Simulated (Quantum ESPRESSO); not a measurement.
# The crystal structure of CaNi₅

CaNi₅ in the hexagonal space group P6/mmm, a = 4.833 Å and c = 3.924 Å. Cell and atoms were relaxed with PBEsol+U in Quantum ESPRESSO.

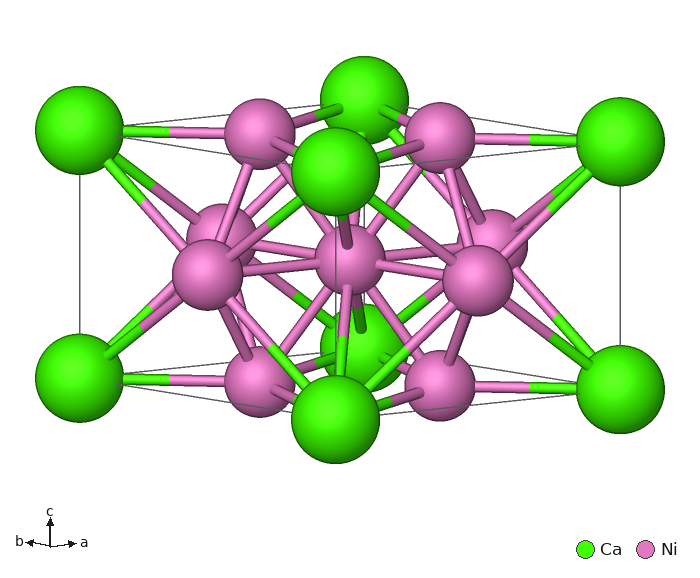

Thin lines mark the conventional cell.

Each Ca has six Ni neighbours, 2.79 Å away. Of the 5 Ni atoms in the cell, 3 have eight Ni and four Ca neighbours, eight at 2.41–2.42 Å and four at 3.11 Å, at the corners of a distorted icosahedron. The other 2 have six Ni and three Ca neighbours, six at 2.41 Å and three at 2.79 Å.

With 1 formula unit in a cell of 79.4 Å³ the density is 6.98 g/cm³. The structure is taken as given: this run doesn't tell whether it is the form that the compound takes at room conditions.

Run time: 37 min on 4 MPI ranks of Arm Neoverse V1, shared host (Quantum ESPRESSO's pw.x, cell relaxation, PBEsol+U, spin-polarised, CaNi5, 6 atoms, k-mesh 6×6×6, cutoff 1333.4 eV).

[This study's Quantum ESPRESSO runs used version 7.5.]
